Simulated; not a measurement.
# From HSE06 to G0W0: AlPO4 (I-4), part 2 of 2

Aim: the quasiparticle gap of AlPO4 (I-4), starting from HSE06.

HSE06, then G0W0 on it, plane waves, PAW. Known limits of the many-body steps: finite bands, screening cutoff and k mesh; no spin-orbit coupling in G0W0.

So far. Step 2 (The starting point: HSE06): Over mesh and listed points the gap is 7.625 eV, direct, at k = Γ.

In doubt: masses and optical values from hybrid runs of this build are listed as unsure (step 3), which bears on the screening that GW takes from such a start.

## Step 3: G0W0 on the 6×6×6 mesh

G0W0 replaces the xc potential by a self-energy built once from the orbitals of the start. Levels are corrected in the window of bands that the input names, at points of the mesh.

This step: G0W0 on HSE06, plane waves, PAW; PAW set soft_1.

input.yaml reads:

```yaml
crystal:
  lattice:
    - [-2.5103561541, 2.5103561541, 3.6890807833]
    - [2.5103561541, -2.5103561541, 3.6890807833]
    - [2.5103561541, 2.5103561541, -3.6890807833]
  atoms:
    - { symbol: Al, position: [0.0, 0.0, 0.0] }
    - { symbol: P, position: [0.75, 0.25, 0.5] }
    - { symbol: O, position: [0.96197863, 0.59811174, 0.82492434] }
    - { symbol: O, position: [0.86294571, 0.03802137, 0.63613311] }
    - { symbol: O, position: [0.7731874, 0.13705429, 0.17507566] }
    - { symbol: O, position: [0.40188826, 0.2268126, 0.36386689] }
kpoints:
  mp_grid: { grid: [6, 6, 6] }
hamiltonian:
  xc: hse06
  pseudopotentials: { kind: paw, paw: { folder: soft_1 } }
scf:
  occupations: { method: fixed }
gw:
  n_empty_bands: 342
  ecut_chi: 138
  qp_bands: [v2, c2]
  qp_kpoints: band_edges
  screening: { model: contour_deformation }
```

Started as:

```bash
dft run input.yaml --threads 2 --pin off --max-ram 73728MiB --backend cuda --events-out ev --progress --plain --runs-dir out --devices 1 --max-vram 13GiB
```

Numbers of over 12 decimals in the logs are rounded to 6 here.

Output:

```text
GPUs: using 1 of 1 available (devices: 1).
[...]
GPU FFT provider: cuFFT
GPU libraries: cuBLAS 13.8.2, cuFFT 12.4.0, cuSOLVER 12.3.4
Crystal: 6 atoms, lattice volume = 92.993 Å³
Basis set: ecut = 420 eV, 1849 PW (Γ)
Bands: 22, of which v1, the nominal top of the filled ones, is band 16 counted from 1 (15 counted from 0)
Symmetry: 4 space group operations
[...]
k-points: 36 of 216 (time reversal used)
[...]
GPU buffer pool allocated for 46656 grid points (all kernels)
[...]
SCF iter   1: F=—  HF=-3572.248298 eV  |F-HF|=—  |Δ(HF+E_count)|=         —  Δρ=1.25e-1  dr2=1.27e1  ethr=1.00e-1  ⟨swp⟩=5.4  Hψ=2913  notcnv=0
[...]
SCF iter   4: F=-3568.811414 eV  HF=-3568.813328 eV  |F-HF|=1.91e-3  |Δ(HF+E_count)|=   1.03e-2  Δρ=2.20e-3  dr2=2.75e-3  ethr=4.68e-4  ⟨swp⟩=3.2  Hψ=1986  notcnv=0  defer=2
SCF 1 stopped early in 4 iterations: F = -3568.811414 eV  dr2 = 2.75e-3
[...]
GPU FFT provider: cuFFT
GPU libraries: cuBLAS 13.8.2, cuFFT 12.4.0, cuSOLVER 12.3.4
[...]
GPU buffer pool allocated for 46656 grid points (all kernels)
[...]
Frozen-core exchange: fock
SCF iter   1: F=—  HF=-3569.440253 eV  |F-HF|=—  |Δ(HF+E_count)|=         —  Δρ=6.79e-3  dr2=4.38e-2  ethr=8.58e-5  ⟨swp⟩=6.7  Hψ=3562  notcnv=0
[...]
SCF iter   4: F=-3569.434322 eV  HF=-3569.434324 eV  |F-HF|=1.81e-6  |Δ(HF+E_count)|=   1.07e-4  Δρ=7.63e-5  dr2=1.09e-5  ethr=8.82e-7  ⟨swp⟩=3.1  Hψ=2180  notcnv=0
SCF 2 stopped early in 4 iterations: F = -3569.434322 eV  dr2 = 1.09e-5
[...]
hybrid outer 1: dexx = +1.150e-2 eV, tail = 4.76e-5 eV
GPU FFT provider: cuFFT
GPU libraries: cuBLAS 13.8.2, cuFFT 12.4.0, cuSOLVER 12.3.4
GPU buffer pool allocated for 46656 grid points (all kernels)
[...]
Frozen-core exchange: fock
SCF iter   1: F=—  HF=-3569.434575 eV  |F-HF|=—  |Δ(HF+E_count)|=         —  Δρ=9.38e-5  dr2=3.33e-6  ethr=7.44e-7  ⟨swp⟩=4.7  Hψ=2053  notcnv=0
[...]
SCF iter   3: F=-3569.434576 eV  HF=-3569.434576 eV  |F-HF|=2.55e-8  |Δ(HF+E_count)|=   1.15e-6  Δρ=9.64e-6  dr2=4.66e-8  ethr=4.74e-10  ⟨swp⟩=6.4  Hψ=3130  notcnv=0  defer=5
SCF 3 converged in 3 iterations: F = -3569.434576 eV  dr2 = 4.66e-8
[...]
NSCF: frozen V_eff on 36 k-points
Exchange-term sweep: 0 of 36 (spin, k) points
Exchange-term sweep: 2 of 36 (spin, k) points
Exchange-term sweep: 4 of 36 (spin, k) points
Exchange-term sweep: 6 of 36 (spin, k) points
Exchange-term sweep: 8 of 36 (spin, k) points
Exchange-term sweep: 9 of 36 (spin, k) points
Exchange-term sweep: 11 of 36 (spin, k) points
Exchange-term sweep: 13 of 36 (spin, k) points
Exchange-term sweep: 15 of 36 (spin, k) points
Exchange-term sweep: 17 of 36 (spin, k) points
Exchange-term sweep: 18 of 36 (spin, k) points
Exchange-term sweep: 20 of 36 (spin, k) points
Exchange-term sweep: 22 of 36 (spin, k) points
Exchange-term sweep: 24 of 36 (spin, k) points
Exchange-term sweep: 26 of 36 (spin, k) points
Exchange-term sweep: 27 of 36 (spin, k) points
Exchange-term sweep: 29 of 36 (spin, k) points
Exchange-term sweep: 31 of 36 (spin, k) points
Exchange-term sweep: 33 of 36 (spin, k) points
Exchange-term sweep: 35 of 36 (spin, k) points
Exchange-term sweep: 36 of 36 (spin, k) points
G₀W₀ screening: q 1/36
[... further progress lines ...]
[...]
Free energy (F): -3569.434576 eV
Frozen-core exchange: fock
[...]
Internal energy: -3569.434576 eV  (E = F + TS)
E sigma→0 (E₀):  -3569.434576 eV
Fermi energy:    -0.858810 eV
[...]
--- Band table (eV; the first three rows and the last of 36) ---
  k-point 0: bands = [... 12 lower, -2.5994, -1.4634, -0.8588, -0.8588, 6.7667, 9.9975, 11.7191, 11.7191]
  k-point 1: bands = [... 12 lower, -2.6706, -1.4229, -0.9447, -0.9181, 7.3196, 10.3145, 11.0192, 11.5095]
  k-point 2: bands = [... 12 lower, -2.6552, -1.3985, -1.1137, -1.0539, 8.6250, 10.5622, 10.9108, 11.3948]
  k-point 35: bands = [... 12 lower, -3.0602, -1.7762, -1.1367, -1.1367, 9.5210, 10.0784, 11.3524, 11.3524]
  guard bands above this table: 2 of the run's 22 bands. The solve was not asked for them (output.publish_guard_bands: true or output.eigenvalues: true publishes all)
--- G₀W₀: contour deformation, 5 samples at zero and on the imaginary axis and 4 off it, 216 q-points, 342 empty bands' worth ---
  eigenvalues of the whole cell's RPA ε∞ on this k-mesh (on a slab, of 1 + 4πα/V) = 1.8662, 1.8662, 1.8711; static W/v taken at q = 0 is 0.535380
  bands read: the sum over 358 bands ends inside a degenerate multiplet in 1 slot, whose members it reads at an even weight; the widest, k=35: bands 358 to 359 (counted from 1) at 1/2 each
  gw.qp_kpoints: band_edges: 36 of 36 stored k-points solved, in 1 pass; an edge of the gap read off the rows below is read off those points alone
    ik  band        ε_KS         Σx   Σc(E_QP)       V_xc       Z   E_QP_lin       E_QP  E_QP is
     0    15     -0.8588   -26.6514     3.4838   -22.0298  0.8377    -2.0040    -1.9966  root
     0    16     -0.8588   -26.6514     3.4838   -22.0298  0.8377    -2.0040    -1.9966  root
     0    17      6.7667    -5.4165    -2.6982    -9.0041  0.9016     7.6589     7.6562  root
     0    18      9.9975    -5.7953    -3.3464   -10.4160  0.8886    11.2784    11.2717  root
     1    15     -0.9447   -26.5976     3.4890   -21.9614  0.8375    -2.0994    -2.0918  root
     1    16     -0.9181   -26.6362     3.4875   -22.0066  0.8376    -2.0677    -2.0602  root
     1    17      7.3196    -5.6138    -2.6956    -9.2331  0.8996     8.2463     8.2433  root
     1    18     10.3145    -5.9773    -3.4219   -10.7125  0.8868    11.6352    11.6279  root
     2    15     -1.1137   -26.5473     3.4975   -21.8878  0.8371    -2.2835    -2.2756  root
     2    16     -1.0539   -26.6425     3.4926   -22.0015  0.8374    -2.2100    -2.2023  root
     2    17      8.6250    -5.6152    -2.7180    -9.3012  0.8964     9.5966     9.5930  root
     2    18     10.5622    -6.2934    -3.3515   -10.9335  0.8872    11.8581    11.8509  root
     3    15     -1.1649   -26.5811     3.4911   -21.9311  0.8372    -2.3316    -2.3237  root
     3    16     -1.1547   -26.7320     3.4983   -22.0865  0.8373    -2.3096    -2.3020  root
     3    17      9.6447    -4.5405    -2.7558    -8.1888  0.8983    10.5404    10.5372  root
     3    18     10.3243    -6.6373    -2.9208   -10.7579  0.8872    11.5302    11.5241  root
     4    15     -0.9367   -26.6174     3.4881   -21.9843  0.8375    -2.0892    -2.0816  root
     4    16     -0.9001   -26.6018     3.4839   -21.9742  0.8377    -2.0513    -2.0438  root
     4    17      7.1718    -5.5545    -2.6975    -9.1661  0.9002     8.0889     8.0860  root
     4    18     10.1844    -5.8738    -3.3587   -10.5161  0.8878    11.4749    11.4680  root
     5    15     -1.1086   -26.5257     3.4956   -21.8676  0.8371    -2.2790    -2.2711  root
     5    16     -0.9619   -26.5983     3.4893   -21.9614  0.8376    -2.1172    -2.1096  root
     5    17      8.1014    -5.6465    -2.7240    -9.3270  0.8975     9.0614     9.0580  root
     5    18     10.5842    -6.4689    -3.4331   -11.2374  0.8859    11.9274    11.9196  root
     6    15     -1.2594   -26.4665     3.4991   -21.7906  0.8369    -2.4444    -2.4363  root
     6    16     -1.0804   -26.6423     3.4968   -21.9945  0.8373    -2.2390    -2.2313  root
     6    17      9.3887    -5.0295    -2.7604    -8.7286  0.8969    10.3310    10.3275  root
     6    18     10.5207    -6.6040    -3.1013   -10.9529  0.8866    11.7749    11.7682  root
     7    15     -1.2513   -26.5098     3.4999   -21.8375  0.8370    -2.4318    -2.4237  root
     7    16     -1.1146   -26.6190     3.4973   -21.9666  0.8372    -2.2775    -2.2697  root
     7    17      9.4659    -5.3145    -2.7470    -9.0324  0.8954    10.4406    10.4368  root
     7    18     10.3600    -5.5959    -3.0787    -9.7987  0.8913    11.4894    11.4841  root
     8    15     -1.0878   -26.5582     3.4937   -21.9064  0.8372    -2.2537    -2.2458  root
     8    16     -0.9942   -26.5544     3.4908   -21.9102  0.8374    -2.1553    -2.1476  root
     8    17      8.1307    -5.7527    -2.7202    -9.4407  0.8971     9.1019     9.0985  root
     8    18     10.4425    -5.8395    -3.3399   -10.4225  0.8887    11.6922    11.6856  root
     9    15     -1.1228   -26.5284     3.4955   -21.8700  0.8371    -2.2936    -2.2857  root
     9    16     -0.9632   -26.5424     3.4846   -21.9070  0.8376    -2.1217    -2.1141  root
     9    17      8.1640    -5.7107    -2.7563    -9.4392  0.8971     9.1398     9.1363  root
     9    18     10.3523    -5.7596    -3.2077   -10.1520  0.8897    11.5430    11.5371  root
[...]
33    15     -1.3975   -26.1931     3.4978   -21.4887  0.8368    -2.6128    -2.6040  root
    33    16     -1.0694   -26.4861     3.4888   -21.8368  0.8374    -2.2378    -2.2300  root
    33    17      9.8395    -5.0142    -2.7397    -8.7085  0.8957    10.7977    10.7940  root
    33    18     10.1251    -5.9433    -3.0533   -10.1331  0.8899    11.2671    11.2616  root
    34    15     -1.2116   -26.4070     3.4943   -21.7369  0.8370    -2.3956    -2.3874  root
    34    16     -1.1847   -26.4155     3.4908   -21.7521  0.8371    -2.3654    -2.3573  root
    34    17      9.8312    -4.5771    -2.7497    -8.2343  0.8972    10.7422    10.7389  root
    34    18     10.3343    -6.6190    -2.9147   -10.7279  0.8870    11.5346    11.5285  root
    35    15     -1.1367   -26.5085     3.4865   -21.8615  0.8372    -2.3051    -2.2973  root
    35    16     -1.1367   -26.5085     3.4865   -21.8615  0.8372    -2.3051    -2.2973  root
    35    17      9.5210    -4.7809    -2.7511    -8.4564  0.8971    10.4488    10.4454  root
    35    18     10.0784    -6.6441    -2.8611   -10.6865  0.8874    11.2655    11.2597  root
```

The job ended after 4.5 min (1 × NVIDIA H100 80GB HBM3 (shared by 6 runs) with 2 threads of AMD EPYC 7R13 (Zen 3), shared host; peak memory 2.9 GiB; 7 min of CPU time).

Numbers from this step:

```
bands summed                                    : 358
RPA ε∞ on this mesh (eigenvalues)               : 1.866, 1.866, 1.871
plane waves in the screening matrix             : 331
q-points in the mesh                            : 216
G0W0 gap over the corrected points              : 9.653 eV
k of the valence top                            : 0, 0, 0
k of the conduction bottom                      : 0, 0, 0
starting gap on the mesh                        : 7.626 eV
Z at the valence top                            : 0.8377
Z at the conduction bottom                      : 0.9016
least direct G0W0 gap over the corrected points : 9.653 eV
```

Over all 36 irreducible mesh points the G0W0 gap is 9.653 eV, direct, at k = Γ. The HSE06 gap of this run on the mesh is 7.626 eV. The two states that bound the G0W0 gap lie that far apart at the start, so the correction of the gap is 9.653 − 7.626 = +2.027 eV. The start of this run differs from the step before in mesh (4×4×4 and 6×6×6).

Labels follow the order of the start: v1 is the top filled band, c1 the lowest empty one; levels that stay degenerate share a row, the window can cut a multiplet, doubted levels are not marked in this list, bands outside the window were not corrected, and the list may be a part of the corrected levels. Levels before and after the correction, in eV, zero at the valence-band top of each column:

```tsv
	conduction bottom	valence top
HSE06	7.63	0.00
G0W0	9.65	0.00
```

```tsv
	level	occupation	energy (eV)
HSE06	Γ v2-v1	2	0.000
HSE06	Γ c1	0	7.626
HSE06	Γ c2	0	10.856
G0W0	Γ v2-v1	2	0.000
G0W0	Γ c1	0	9.653
G0W0	Γ c2	0	13.268
```

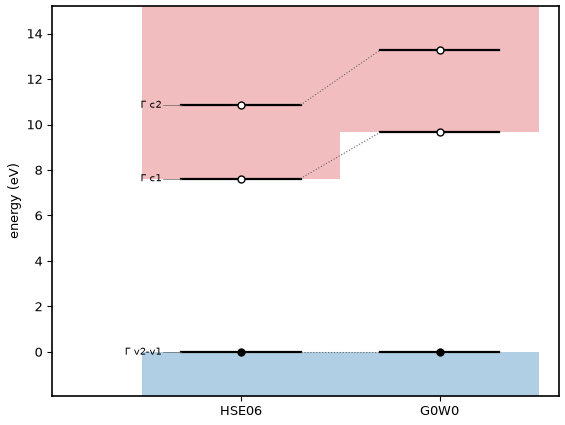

Levels before and after the correction. Shaded: valence and conduction bands. Filled marks are occupied levels, open marks empty ones.

The parts of the quasiparticle energy for the two states that bound the G0W0 gap, in eV on the run's own scale (QP = start + Σx + Σc − Vxc, with Σc at the quasiparticle energy):

```tsv
edge	k	band	start	Σx	Σc	Vxc	Z	QP
valence top	Γ	15	−0.859	−26.651	3.484	−22.030	0.838	−1.997
conduction bottom	Γ	17	6.767	−5.417	−2.698	−9.004	0.902	7.656
```

For a hybrid start, Vxc holds its share of exact exchange.

## Step 4: Side by side

Each gap is the least one over the points named; times are wall times on shared hosts, not benchmarks. A G0W0 time includes the run's own self-consistent start. Runs with listed points see these and the mesh alone, so an edge that moves elsewhere is missed.

```tsv
level	mesh	files, cutoff	bands summed, screening	points	gap (eV)	valence top	conduction bottom	least direct gap (eV)	time
HSE06	4×4×4	soft_1 PAW, 420 eV	-	mesh and listed points	7.625	Γ	Γ	7.625	17 s
G0W0@HSE06	6×6×6	soft_1 PAW, 420 eV	358, 138 eV	all 36 irreducible mesh points	9.653	Γ	Γ	9.653	4.5 min
```

## Step 5: Results

```yaml
hse06_gap_over_mesh_and_listed_points: 7.625 eV, direct, at k = Γ
g0w0_hse06_gap_over_all_36_irreducible_mesh_points: 9.653 eV, direct, at k = Γ
gw_settings: 6×6×6 mesh, 342 empty bands, screening to 138 eV, PAW set soft_1 files
known_limits: finite bands, screening cutoff and k mesh; no spin-orbit coupling in G0W0
```

What this shows: Over all 36 irreducible mesh points the G0W0 gap is 9.653 eV, direct, at k = Γ. The HSE06 gap of this run on the mesh is 7.626 eV. The two states that bound the G0W0 gap lie that far apart at the start, so the correction of the gap is 9.653 − 7.626 = +2.027 eV. The valence state moves by −1.997 − (−0.859) = −1.138 eV and the conduction state by 7.656 − 6.767 = +0.889 eV, on the run's own scale; how far single levels stand from their limit in bands is not shown. Both edges that HSE06 shows over mesh and listed points lie at k points where levels were corrected. Levels at other points were not corrected, so a lower G0W0 gap elsewhere in the zone is not ruled out. No second run with other bands and screening cutoff is shown, so the distance to the basis limit is not known. On another start, G0W0@LDA runs of this series (6×6×6 mesh, soft_1 PAW; not shown as steps) give 8.620 eV with 137 bands and 69 eV, 8.887 eV with 358 bands and 138 eV and 9.044 eV with 752 bands and 230 eV. G0W0 on other starts in this series, not shown as steps and not all at these settings: 8.887 eV on LDA (6×6×6, soft_1 PAW, 358 bands, 138 eV). The G0W0 runs are scalar-relativistic. No pair of G0W0 runs that differ in the mesh alone is shown (6×6×6 is a supercell whose nearest images lie 30 Å apart), so the error from the mesh is not known here. G0W0 is shown with one set of atomic data (soft_1 PAW), so the error from the files is not known here.

[Paths, hosts, dates, memory and timing lines, banners, echoed tables and standing remarks are left out of the program output.]

[Logs are printed without paths, hosts, clocks, repeated set-up lines and the standing remarks that a program may print on its own settings, such as how far it seeks lower states.]

[Runs of the session that timed out or met a known fault of the program may be left out.]

[Cells called generated may have been cut or substituted from an entry of the Crystallography Open Database or the Materials Project.]

[Hosts, paths, dates, database ids (printed as entryN), source tags and the programs' standing remarks are cut or masked in the printed files.]

[Where an RPA ε∞ is given, it is that of the G0W0 mesh and is not shown converged in it. Names of k-points follow the symmetry that the program found, which can be lower than the space group named. Band edges on a path are those of the sampled points; other points can move an edge, and change direct to indirect where valleys lie close.]

[Hybrid gaps are those of their k-mesh and are not shown converged in it.]
